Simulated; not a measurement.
## O_i (4-fold void) (−2) in a 48-atom cell of ThSiO4 (I4_1/amd)

One charge state (−2) of a self-interstitial in ThSiO4 (I4_1/amd), run in a cell of 48 host atoms with 1 O put in.

Program: an electronic-structure code. Level of theory: plane-wave PAW DFT, PBEsol; relaxation and single points of a defect supercell at fixed charge in a uniform background. Results are calculated unless marked as measured.

## (1) Set-up

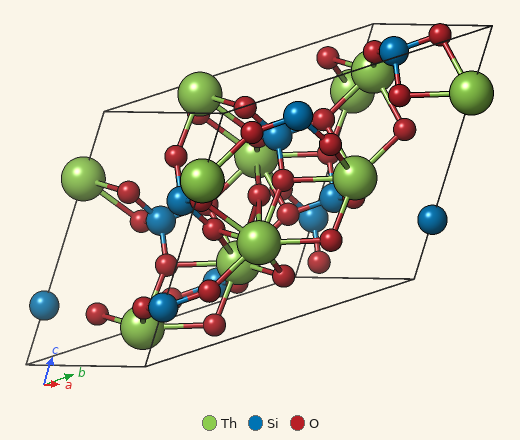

The starting structure, seen slightly off an axis (thorium green, silicon blue, oxygen red). Bonds to atoms that aren't drawn are left out. Some periodic images of atoms are drawn too.

The cell holds 49 atoms: 8 Th, 8 Si and 33 O. Cell: a = 9.515 Å, b = 9.515 Å, c = 10.083 Å, α = 58.0°, β = 58.0°, γ = 64.0°. It derives from ThSiO4 (space group I4_1/amd). Nearest the centre at fractional (0.750, 0.750, 0.516): O49 at 0.00 Å, O24 at 2.01 Å, O43 at 2.01 Å, O32 at 2.01 Å, O35 at 2.01 Å, Si12 at 2.36 Å, Th4 at 2.68 Å, O18 at 2.90 Å. The cell carries charge −2.

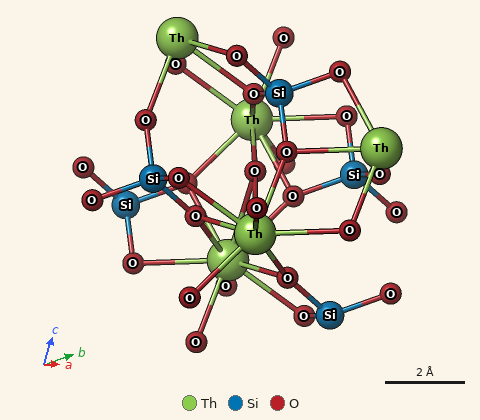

The atoms within 5 Å of the centre.

Known beforehand: the electronic dielectric constant, (3.70, 3.70, 3.93), and the static one, (13.47, 13.47, 11.97), computed on the host (DFPT, PBEsol).

The cell's shortest repeat is 9.5 Å.

Spin is on, and the cell's moment is fixed at 2 μB.

## (2) Relaxing the atoms, PBEsol

Random displacements of about 0.05 Å break the site symmetry at the start, so that the relaxation can reach a distorted minimum if there is one. Forces are taken at one point at (¼, ¼, ¼). The cell holds 2 electrons more than the neutral one, with a uniform background that keeps it neutral on the whole. The moment is locked at 2 μB to get this spin state; other moments, where tried, are runs of their own.

The input, qm2_M2.relax/input.yaml:

```yaml
crystal:
  lattice:
    - [0.0, 7.12975487, 6.30160584]
    - [7.12975487, 0.0, 6.30160584]
    - [7.12975487, 7.12975487, 0.0]
  atoms:
    - { symbol: Th, position: [0.0, 0.0, 0.5] }
    - { symbol: Th, position: [0.25, 0.25, 0.75] }
    - { symbol: Th, position: [0.5, 0.5, 0.0] }
    - { symbol: Th, position: [0.75, 0.75, 0.25] }
    - { symbol: Th, position: [0.125, 0.625, 0.375] }
    - { symbol: Th, position: [0.375, 0.875, 0.625] }
    - { symbol: Th, position: [0.625, 0.125, 0.875] }
    - { symbol: Th, position: [0.875, 0.375, 0.125] }
    - { symbol: Si, position: [0.0, 0.0, 0.0] }
    - { symbol: Si, position: [0.25, 0.25, 0.25] }
    - { symbol: Si, position: [0.5, 0.5, 0.5] }
    - { symbol: Si, position: [0.75, 0.75, 0.75] }
    - { symbol: Si, position: [0.125, 0.625, 0.875] }
    - { symbol: Si, position: [0.375, 0.875, 0.125] }
    - { symbol: Si, position: [0.625, 0.125, 0.375] }
    - { symbol: Si, position: [0.875, 0.375, 0.625] }
    - { symbol: O, position: [0.24484005, 0.42207044, 0.25515995] }
    - { symbol: O, position: [0.49484005, 0.67207044, 0.50515995] }
    - { symbol: O, position: [0.74484005, 0.92207044, 0.75515995] }
    - { symbol: O, position: [0.99484005, 0.17207044, 0.00515995] }
    - { symbol: O, position: [0.11984005, 0.79707044, 0.70292956] }
    - { symbol: O, position: [0.36984005, 0.04707044, 0.95292956] }
    - { symbol: O, position: [0.61984005, 0.29707044, 0.20292956] }
    - { symbol: O, position: [0.86984005, 0.54707044, 0.45292956] }
    - { symbol: O, position: [0.04707044, 0.36984005, 0.63015995] }
    - { symbol: O, position: [0.29707044, 0.61984005, 0.88015995] }
    - { symbol: O, position: [0.54707044, 0.86984005, 0.13015995] }
    - { symbol: O, position: [0.79707044, 0.11984005, 0.38015995] }
    - { symbol: O, position: [0.17207044, 0.99484005, 0.82792956] }
    - { symbol: O, position: [0.42207044, 0.24484005, 0.07792956] }
    - { symbol: O, position: [0.67207044, 0.49484005, 0.32792956] }
    - { symbol: O, position: [0.92207044, 0.74484005, 0.57792956] }
    - { symbol: O, position: [0.07792956, 0.25515995, 0.24484005] }
    - { symbol: O, position: [0.32792956, 0.50515995, 0.49484005] }
    - { symbol: O, position: [0.57792956, 0.75515995, 0.74484005] }
    - { symbol: O, position: [0.82792956, 0.00515995, 0.99484005] }
    - { symbol: O, position: [0.20292956, 0.88015995, 0.29707044] }
    - { symbol: O, position: [0.45292956, 0.13015995, 0.54707044] }
    - { symbol: O, position: [0.70292956, 0.38015995, 0.79707044] }
    - { symbol: O, position: [0.95292956, 0.63015995, 0.04707044] }
    - { symbol: O, position: [0.13015995, 0.45292956, 0.86984005] }
    - { symbol: O, position: [0.38015995, 0.70292956, 0.11984005] }
    - { symbol: O, position: [0.63015995, 0.95292956, 0.36984005] }
    - { symbol: O, position: [0.88015995, 0.20292956, 0.61984005] }
    - { symbol: O, position: [0.00515995, 0.82792956, 0.17207044] }
    - { symbol: O, position: [0.25515995, 0.07792956, 0.42207044] }
    - { symbol: O, position: [0.50515995, 0.32792956, 0.67207044] }
    - { symbol: O, position: [0.75515995, 0.57792956, 0.92207044] }
  supercell: [1, 1, 1]
  defects: [{ interstitial: { symbol: O, position: [0.75, 0.75, 0.515796] } }]
total_charge: -2
basis:
  ecutwfc: 420
  xc_grid: 2
hamiltonian:
  xc: pbesol
kpoints:
  mp_grid: { grid: [1, 1, 1], shift: [0.25, 0.25, 0.25] }
magnetization:
  spin_polarized: true
  initial_magnetization: 2
  spin_locking: { lock_magnetization: hard }
scf:
  occupations: { method: fixed }
  max_iter: 100
output:
  forces: true
  charged_corrections: { epsilon: [3.7, 3.7, 3.93], static_epsilon: [13.47, 13.47, 11.97] }
relax:
  f_tol: 0.02
  max_steps: 80
  random_displacement: { amplitude: 0.05, seed: 1694 }
checkpoint:
  write: "../qm2_M2.relax.run"
  compress: false
  write_wavefunctions: true
  write_every: 100000
```

The run is started by

```console
$ dft run input.yaml --threads 4 --pin off --max-ram 7536MiB --backend cpu --events-out ev --progress --plain --runs-dir out
```

Numbers of over 12 decimals in the logs are rounded to 6 here.

Log:

```text
[... repeated set-up lines and file paths are left out, and long positions are rounded to six places ...]
Engine: dft, aarch64-unknown-linux-gnu
Pseudopotentials: kind: paw
Pseudopotential: Th, paw, valence charge 12, recommended cutoff 420 eV (normal), Th.paw
Pseudopotential: Si, paw, valence charge 4, recommended cutoff 420 eV (normal), Si.paw
Pseudopotential: O, paw, valence charge 6, recommended cutoff 420 eV (normal), O.paw
Functional definition: PBEsol
  exchange = pbesol_x
  correlation = pbesol_c
Crystal: 49 atoms, lattice volume = 640.664 Å³
Basis set: ecut = 420 eV, 12505 PW (Γ), exchange–correlation on 128×128×144 points (8 copies of the dense FFT grid, shifted against one another)
Bands: 214, of which v1, the nominal top of the filled ones, is band 164 counted from 1 (163 counted from 0)
Symmetry: 1 space group operations
k-points: 1
Non-local potential: Th, projectors of the file, l = 0: 3, l = 1: 2, l = 2: 2, l = 3: 3
Non-local potential: Si, projectors of the file, l = 0: 2, l = 1: 2, l = 2: 2
Non-local potential: O, projectors of the file, l = 0: 2, l = 1: 2, l = 2: 1
PAW form: soft (Blöchl's): semilocal exchange-correlation on the pseudo side does not see the compensation charge
PAW frozen core: Th, regenerated for the run's functional, and the local potential with it (the file was generated under x = pbe(κ = 0.804, μ = 0.219515), c = pbe(β = 0.066725))
PAW frozen core: Si, regenerated for the run's functional, and the local potential with it (the file was generated under x = pbe(κ = 0.804, μ = 0.219515), c = pbe(β = 0.066725))
PAW frozen core: O, regenerated for the run's functional, and the local potential with it (the file was generated under x = pbe(κ = 0.804, μ = 0.219515), c = pbe(β = 0.066725))
PAW one-centre angular grid: Th, 590 points (default); XC on 64 Gauss nodes
PAW one-centre angular grid: Si, 110 points (default); XC on 64 Gauss nodes
PAW one-centre angular grid: O, 110 points (default); XC on 64 Gauss nodes
Initial density: superposition of atomic densities (chi_scale 0.1, normalization cell, long waves kept (reshape's long-wave potential 0.11 eV rms))
Starting moments: Σ|m| = 2 μB on 49 of 49 sites
Initial wavefunctions: pseudopotential atomic-orbital guess
Functional: x = pbesol(κ = 0.804, μ = 0.123457), c = pbesol(β = 0.046)
SCF iter   1: F=—  HF=-127994.175023 eV  |F-HF|=—  |Δ(HF+E_count)|=         —  Δρ=5.06e-2 (↑5.06e-2 ↓5.04e-2)  dr2=1.40e2  dr2_m=2.64e-1  M=2.000 μB ∫|m|=2.031 μB  β_m=0.30  ethr=3.10e-3  ⟨swp⟩=3.0  Hψ=1386  notcnv=0  defer=80
preconditioner: auto → Resta (q_TF=auto, 2.440 Å⁻¹)  ε∞=5.8  [insulator: Δε(μ)=0.027 eV  Ē_g=11.879 eV  n_scr=160 (ndim 8)  ℏωp=25.9 eV  f_vac=0.000  ε∞_Penn≈5.8]
spin=Collinear: Resta preconditioning applied to the charge; magnetization (m = ρ↑ − ρ↓) channel mixes plain (no charge-response kernel on spin).
SCF iter   2: F=—  HF=-127986.402474 eV  |F-HF|=—  |Δ(HF+E_count)|=    7.77e0  Δρ=3.74e-2 (↑3.74e-2 ↓3.14e-2)  dr2=3.59e1  dr2_m=5.75e-1  M=2.000 μB ∫|m|=2.078 μB  β_m=0.30  ethr=3.10e-3  ⟨swp⟩=4.5  Hψ=967  notcnv=0  defer=82
SCF iter   3: F=—  HF=-127981.368497 eV  |F-HF|=—  |Δ(HF+E_count)|=    5.03e0  Δρ=2.41e-2 (↑2.41e-2 ↓1.98e-2)  dr2=1.47e1  dr2_m=5.97e-1  M=2.000 μB ∫|m|=2.035 μB  β_m=0.52  ethr=3.10e-3  ⟨swp⟩=3.5  Hψ=713  notcnv=0  defer=86
SCF iter   4: F=—  HF=-127979.512627 eV  |F-HF|=—  |Δ(HF+E_count)|=    1.86e0  Δρ=1.63e-2 (↑1.63e-2 ↓1.07e-2)  dr2=5.72e0  dr2_m=3.39e-1  M=2.000 μB ∫|m|=2.099 μB  β_m=0.51  ethr=3.10e-3  ⟨swp⟩=4.5  Hψ=801  notcnv=0  defer=89
SCF iter   5: F=—  HF=-127979.275155 eV  |F-HF|=—  |Δ(HF+E_count)|=   2.37e-1  Δρ=1.71e-2 (↑1.71e-2 ↓6.26e-3)  dr2=5.49e0  dr2_m=3.79e-1  M=2.000 μB ∫|m|=2.176 μB  β_m=0.50  ethr=1.74e-3  ⟨swp⟩=3.5  Hψ=468  notcnv=0  defer=95
SCF iter   6: F=—  HF=-127978.961280 eV  |F-HF|=—  |Δ(HF+E_count)|=   3.14e-1  Δρ=8.12e-3 (↑8.12e-3 ↓5.53e-3)  dr2=1.43e0  dr2_m=7.65e-2  M=2.000 μB ∫|m|=2.097 μB  β_m=0.56  ethr=1.67e-3  ⟨swp⟩=5.5  Hψ=826  notcnv=0  defer=92
SCF iter   7: F=—  HF=-127978.804791 eV  |F-HF|=—  |Δ(HF+E_count)|=   1.56e-1  Δρ=3.55e-3 (↑3.55e-3 ↓1.91e-3)  dr2=2.29e-1  dr2_m=1.81e-2  M=2.000 μB ∫|m|=2.102 μB  β_m=0.63  ethr=4.35e-4  ⟨swp⟩=6.0  Hψ=890  notcnv=0  defer=91
SCF iter   8: F=—  HF=-127978.794229 eV  |F-HF|=—  |Δ(HF+E_count)|=   1.06e-2  Δρ=1.58e-3 (↑1.58e-3 ↓7.35e-4)  dr2=4.01e-2  dr2_m=3.71e-3  M=2.000 μB ∫|m|=2.111 μB  β_m=0.69  ethr=6.98e-5  ⟨swp⟩=4.5  Hψ=991  notcnv=0  defer=93
SCF iter   9: F=—  HF=-127978.797808 eV  |F-HF|=—  |Δ(HF+E_count)|=   3.58e-3  Δρ=8.35e-4 (↑8.35e-4 ↓4.11e-4)  dr2=1.05e-2  dr2_m=1.00e-3  M=2.000 μB ∫|m|=2.118 μB  β_m=0.75  ethr=1.22e-5  ⟨swp⟩=6.0  Hψ=655  notcnv=0  defer=96
SCF iter  10: F=—  HF=-127978.799195 eV  |F-HF|=—  |Δ(HF+E_count)|=   1.39e-3  Δρ=4.18e-4 (↑4.18e-4 ↓2.73e-4)  dr2=2.65e-3  dr2_m=2.74e-4  M=2.000 μB ∫|m|=2.119 μB  β_m=0.75  ethr=3.19e-6  ⟨swp⟩=3.5  Hψ=625  notcnv=0  defer=96
SCF iter  11: F=—  HF=-127978.800070 eV  |F-HF|=—  |Δ(HF+E_count)|=   8.76e-4  Δρ=1.73e-4 (↑1.73e-4 ↓8.71e-5)  dr2=3.00e-4  dr2_m=4.00e-5  M=2.000 μB ∫|m|=2.120 μB  β_m=0.84  ethr=8.08e-7  ⟨swp⟩=2.0  Hψ=695  notcnv=0  defer=96
SCF iter  12: F=—  HF=-127978.800104 eV  |F-HF|=—  |Δ(HF+E_count)|=   3.41e-5  Δρ=7.26e-5 (↑7.26e-5 ↓5.93e-5)  dr2=8.98e-5  dr2_m=3.31e-6  M=2.000 μB ∫|m|=2.120 μB  β_m=0.77  ethr=9.14e-8  ⟨swp⟩=3.0  Hψ=680  notcnv=0  defer=96
SCF iter  13: F=—  HF=-127978.800095 eV  |F-HF|=—  |Δ(HF+E_count)|=   9.36e-6  Δρ=2.91e-5 (↑2.91e-5 ↓2.39e-5)  dr2=1.47e-5  dr2_m=8.94e-7  M=2.000 μB ∫|m|=2.120 μB  β_m=0.72  ethr=2.74e-8  ⟨swp⟩=2.0  Hψ=640  notcnv=0  defer=96
SCF iter  14: F=-127978.800092 eV  HF=-127978.800093 eV  |F-HF|=1.58e-6  |Δ(HF+E_count)|=   1.67e-6  Δρ=1.39e-5 (↑1.39e-5 ↓8.16e-6)  dr2=3.50e-6  dr2_m=2.65e-7  M=2.000 μB ∫|m|=2.120 μB  ethr=3.05e-9  ⟨swp⟩=5.0  Hψ=1100  notcnv=0
SCF 1 converged in 14 iterations: F = -127978.800092 eV  dr2 = 3.50e-6
  greatest PAW one-centre occupation: 0.980 electrons in one spin orbital (limit 2), on the Th atom at site 7 (counted from 0), in its partial waves of l = 0
relax step   1: F+E_penalty+E_count = -127978.80009181 eV  Δ(F+E_penalty+E_count) = +0.000e0 eV  max|allowed force component| = 4.779e0 eV/Å  Δτ_max = 0.0000 Å  (14 SCF iters, dr2 threshold 1.00e-5 eV, accepted)
[... the SCF cycles and remarks between the steps are left out from here to the last step ...]
relax step   2: F+E_penalty+E_count = -127982.27058832 eV  Δ(F+E_penalty+E_count) = -3.470e0 eV  max|allowed force component| = 2.019e0 eV/Å  Δτ_max = 0.1946 Å  (7 SCF iters, dr2 threshold 1.00e-4 eV, accepted)
[...]
relax step   7: F+E_penalty+E_count = -127983.99508139 eV  Δ(F+E_penalty+E_count) = -4.328e-2 eV  max|allowed force component| = 2.334e-1 eV/Å  Δτ_max = 0.1834 Å  (7 SCF iters, dr2 threshold 1.34e-5 eV, accepted)
relax step   8: F+E_penalty+E_count = -127984.08285839 eV  Δ(F+E_penalty+E_count) = -8.778e-2 eV  max|allowed force component| = 4.274e-1 eV/Å  Δτ_max = 0.1960 Å  (7 SCF iters, dr2 threshold 2.58e-5 eV, accepted)
relax step   9: F+E_penalty+E_count = -127984.08787836 eV  Δ(F+E_penalty+E_count) = -5.020e-3 eV  max|allowed force component| = 9.129e-1 eV/Å  Δτ_max = 0.1951 Å  (6 SCF iters, dr2 threshold 1.00e-4 eV, accepted)
relax step  10: F+E_penalty+E_count = -127984.21347872 eV  Δ(F+E_penalty+E_count) = -1.256e-1 eV  max|allowed force component| = 1.920e-1 eV/Å  Δτ_max = 0.2000 Å  (7 SCF iters, dr2 threshold 1.00e-4 eV, accepted)
relax step  11: F+E_penalty+E_count = -127984.21919296 eV  Δ(F+E_penalty+E_count) = -5.714e-3 eV  max|allowed force component| = 7.159e-2 eV/Å  Δτ_max = 0.0151 Å  (7 SCF iters, dr2 threshold 2.31e-6 eV, accepted)
SCF iter   1: F=—  HF=-127984.218766 eV  |F-HF|=—  |Δ(HF+E_count)|=         —  Δρ=3.66e-4 (↑2.13e-4 ↓3.66e-4)  dr2=4.24e-4  dr2_m=3.12e-4  M=2.000 μB ∫|m|=2.121 μB  β_m=0.30  ethr=1.76e-6  ⟨swp⟩=4.5  Hψ=1015  notcnv=0  defer=96
SCF iter   2: F=—  HF=-127984.218842 eV  |F-HF|=—  |Δ(HF+E_count)|=   7.57e-5  Δρ=2.61e-4 (↑1.50e-4 ↓2.61e-4)  dr2=1.82e-4  dr2_m=1.65e-4  M=2.000 μB ∫|m|=2.121 μB  β_m=0.63  ethr=1.29e-7  ⟨swp⟩=1.5  Hψ=569  notcnv=0  defer=95
SCF iter   3: F=—  HF=-127984.218932 eV  |F-HF|=—  |Δ(HF+E_count)|=   9.06e-5  Δρ=4.71e-5 (↑4.68e-5 ↓4.71e-5)  dr2=4.73e-5  dr2_m=5.45e-6  M=2.000 μB ∫|m|=2.121 μB  β_m=0.57  ethr=5.54e-8  ⟨swp⟩=2.0  Hψ=656  notcnv=0  defer=87
SCF iter   4: F=—  HF=-127984.219688 eV  |F-HF|=—  |Δ(HF+E_count)|=   7.56e-4  Δρ=1.03e-5 (↑9.68e-6 ↓1.03e-5)  dr2=1.86e-6  dr2_m=8.25e-8  M=2.000 μB ∫|m|=2.121 μB  β_m=0.62  ethr=1.44e-8  ⟨swp⟩=2.0  Hψ=626  notcnv=0  defer=86
SCF iter   5: F=—  HF=-127984.219688 eV  |F-HF|=—  |Δ(HF+E_count)|=   6.16e-8  Δρ=7.09e-6 (↑4.58e-6 ↓7.09e-6)  dr2=7.16e-7  dr2_m=4.29e-8  M=2.000 μB ∫|m|=2.121 μB  β_m=0.63  ethr=5.66e-10  ⟨swp⟩=2.5  Hψ=656  notcnv=0  defer=86
SCF iter   6: F=-127984.219688 eV  HF=-127984.219688 eV  |F-HF|=1.94e-9  |Δ(HF+E_count)|=   4.03e-9  Δρ=1.51e-6 (↑1.51e-6 ↓1.49e-6)  dr2=6.74e-8  dr2_m=1.79e-9  M=2.000 μB ∫|m|=2.121 μB  ethr=3.05e-11  ⟨swp⟩=3.0  Hψ=1393  notcnv=0
SCF 12 converged in 6 iterations: F = -127984.219688 eV  dr2 = 6.74e-8
relax step  12: F+E_penalty+E_count = -127984.21968831 eV  Δ(F+E_penalty+E_count) = -4.954e-4 eV  max|allowed force component| = 1.634e-2 eV/Å  Δτ_max = 0.0084 Å  (6 SCF iters, accepted)
NSCF: frozen V_eff on 1 k-points
the band table was solved once a step of the walk had ended and its energy, with any forces and stress, was formed, with the checks that follow a solve (2102 applications of the Hamiltonian). They found nothing against the state; [...]
SCF converged after 6 iterations
Stability checked in part: among states of this total moment the steps that led to this state did not find it unstable. No probe was made; neither looks for a lower state of another moment (fixed_total_moment; see scf.lower_state_search)
Magnetization: 2.0000 μB (165.0000 up, 163.0000 down)
Absolute magnetization: 2.1198 μB (∫|ρ↑−ρ↓|, with the PAW one-centre terms)
Spin contamination: 0.0042 ħ² per cell (⟨S²⟩ above its minimum at these occupations)
Per-site moments (μB) at R_I (Å): [(0.049436, 0.968326), (0.079798, 0.977373), (0.046518, 0.969101), [... 46 left out ...]
Free energy (F): -127984.219688 eV
Harris-Foulkes:  -127984.219688 eV  (|F-HF|=1.94e-9)
Internal energy: -127984.219688 eV  (E = F + TS)
E sigma→0 (E₀):  -127984.219688 eV
Fermi energy:    11.557950 (↑ 12.900083, ↓ 8.004616) eV
--- Per-component energies (eV) ---
  E_band       = -308.065265
  E_kinetic    = 8051.993978
  E_local      = -15646.708698  (includes V_loc(G=0)·N_el)
  E_nonlocal   = 3077.172534
  E_hartree    = 5378.908043
  E_xc         = -5983.971875
  E_vxc        = -4951.509232  (∫ρ·V_xc dr)
  E_paw        = -104024.823653  (= ΣΔE_a)
  E_vpaw       = -1596.914280  (= ΣTr[D̂ρ^β])
  E_aug_tail   = 0.081649  (compensation charges beyond the density's cutoff)
  E_ewald      = -18839.387281
  E_core_change = 2.515615  (= ΣΔE_core)
  E_smearing   = -0.000000  (= −TS)
  E_closure    = -0.000000  (closes the sum)
  E_deformation_potential = -35.426452  (in the stress; not in F)
  Σ components = -127984.219688   (vs F -127984.219688, Δ=0.00e0)
--- Forces (eV/Å), atoms counted from 1 ---
  atom   1  Th    -0.00965312     0.00038910     0.00360469
  atom   2  Th    -0.00055746    -0.00000670     0.00337567
  [... 1 atom left out ...]
  atom   4  Th    -0.00075450    -0.00028297    -0.00211895
  [... 7 atoms left out ...]
  atom  12  Si    -0.00346743     0.00017321    -0.00067135
  [... 3 atoms left out ...]
  atom  16  Si     0.00469719    -0.00653778    -0.00359252
  [... 1 atom left out ...]
  atom  18  O      0.00082527     0.00041530    -0.00005380
  [... 5 atoms left out ...]
  atom  24  O      0.01129891     0.01030398     0.00052280
  [... 7 atoms left out ...]
  atom  32  O      0.00084901    -0.00024335    -0.00025821
  [... 2 atoms left out ...]
  atom  35  O      0.00015386     0.00080448     0.00152180
  [... 7 atoms left out ...]
  atom  43  O      0.00181826    -0.00049102    -0.00031827
  [... 1 atom left out ...]
  atom  45  O      0.00043421     0.00214650    -0.00309734
  [... 3 atoms left out ...]
  atom  49  O     -0.01634046     0.00240114     0.00460365
  max |Σ_I F_I| component: 9.89e-5 eV/Å
--- Charged-cell corrections in eV (Makov–Payne, q = -2.000 e, ε = [13.470, 13.470, 11.970]) ---
  F (periodic)     = -127984.219688  (uncorrected; the corrections below are reported, never added to it)
  E_corr1          = +0.745047  (monopole, q²α_M/2ε̄L, of the cell on which ε is isotropic)
  F Makov-Payne    = -127983.474641  (F + E_corr1; no measured alignment; for a localised charge, not one spread in a band: unchecked)
  no potential alignment in this run, which stands beside a crystal: run the host's input off dft write-host-input, and read the two finished runs by dft place-levels (neither reads a slab, a wire or a sheet, whose cell leaves a vacuum)
--- Band table (eV) ---
  k-point 0 ↑: bands = ["-28.5467", "-28.5212", "-28.5186", "-28.5162", [... 206 left out ...] "14.0666", "14.0795", "14.0968", "14.1121"]
  k-point 0 ↓: bands = ["-28.5095", "-28.4848", "-28.4741", "-28.4632", [... 206 left out ...] "14.1228", "14.1319", "14.1480", "14.1707"]
--- Relaxed structure (12 steps of the walk, 12 accepted, 0 SCFs on fresh bases) ---
  F+E_penalty+E_count = -127984.21968831 eV   max|allowed force component| = 1.634e-2 eV/Å
  atoms:
    - { symbol: Th, position: [0.000476, 0.006158, 0.504029] }
    - { symbol: Th, position: [0.237872, 0.256359, 0.750199] }
    [... 1 atom left out ...]
    - { symbol: Th, position: [0.746010, 0.746359, 0.259863] }
    [... 7 atoms left out ...]
    - { symbol: Si, position: [0.753419, 0.754020, 0.753221] }
    [... 3 atoms left out ...]
    - { symbol: Si, position: [0.861257, 0.398558, 0.607511] }
    [... 1 atom left out ...]
    - { symbol: O, position: [0.480716, 0.676754, 0.507522] }
    [... 5 atoms left out ...]
    - { symbol: O, position: [0.936987, 0.484903, 0.382352] }
    [... 7 atoms left out ...]
    - { symbol: O, position: [0.931225, 0.751268, 0.586380] }
    [... 2 atoms left out ...]
    - { symbol: O, position: [0.578325, 0.764874, 0.749525] }
    [... 7 atoms left out ...]
    - { symbol: O, position: [0.626025, 0.960754, 0.369638] }
    [... 1 atom left out ...]
    - { symbol: O, position: [-0.000876, 0.834129, 0.172728] }
    [... 3 atoms left out ...]
    - { symbol: O, position: [0.797153, 0.623216, 0.521951] }
```

Run time: 2 min. Hardware: 4 threads of Arm Neoverse V2, shared host; peak memory 1.9 GiB; 8 min of CPU time.

[end of part 1 of 2]

[Logs are printed without paths, hosts, clocks, repeated set-up lines and the standing remarks that a program may print on its own settings, such as how far it seeks lower states.]

[Hosts, paths, dates, database ids (printed as entryN), source tags and the programs' standing remarks are cut or masked in the printed files.]

[A defect's name tells the site on which it was built; relaxed atoms can leave that site.]

[For some hosts the program warned that the k-mesh of the response run may be too coarse for force constants and the static dielectric constant; such warnings are not shown here.]
